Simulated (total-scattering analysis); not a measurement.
# Heating the rock-salt solid solution K(Br₀.₄₃,I₀.₃₂,Cl₀.₂₆): what happens to the pair distribution function

512 atoms of the rock-salt solid solution K(Br₀.₄₃,I₀.₃₂,Cl₀.₂₆) were heated step by step at zero pressure. The method: classical molecular dynamics, Lennard-Jones and Coulomb ion parameters for SPC/E (Joung and Cheatham, J. Phys. Chem. B 112, 9020 (2008)), full charges. On the left stands the X-ray G(r) at four temperatures, each an average over 5.2 ps, on the right the mean square displacement along one direction. The runs at 960 and 1100 K are left out, neither a sound crystal nor a full liquid.

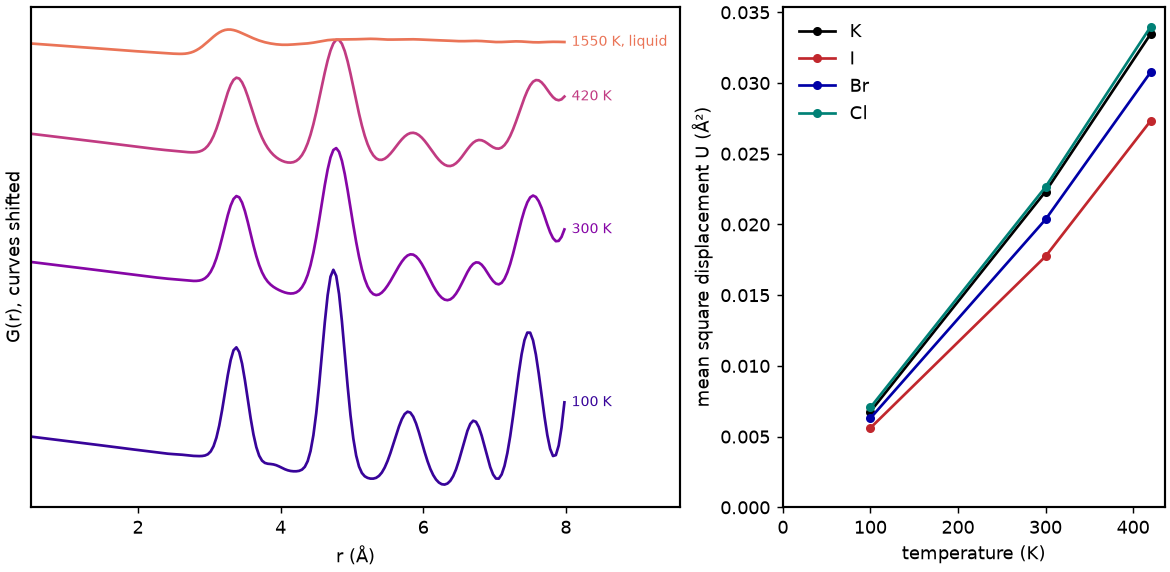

The peaks of G(r) are the distances between atoms; small ripples between them can come from the limited range of Q. Heating makes them wider and lower, since every atom swings further: U of K grows from 0.022 Å² at 300 K to 0.033 Å² at 420 K. Over that range T rises 1.4-fold and U 1.5-fold, in proportion, as for harmonic springs. The motion is classical, so U goes to zero with the temperature; real atoms keep their zero-point motion. The crystal still holds at 420 K, and the run at 1550 K is liquid. The melting point can't be read off from that: a small perfect crystal without a surface overheats, so it may even lie below 420 K.

Unless a measurement is named, the values are calculated.

The run (LAMMPS, dynamics of 29500 steps in all, K256I81Br109Cl66, 512 atoms) took 46 s on 1 thread of Arm Neoverse V2, shared host.
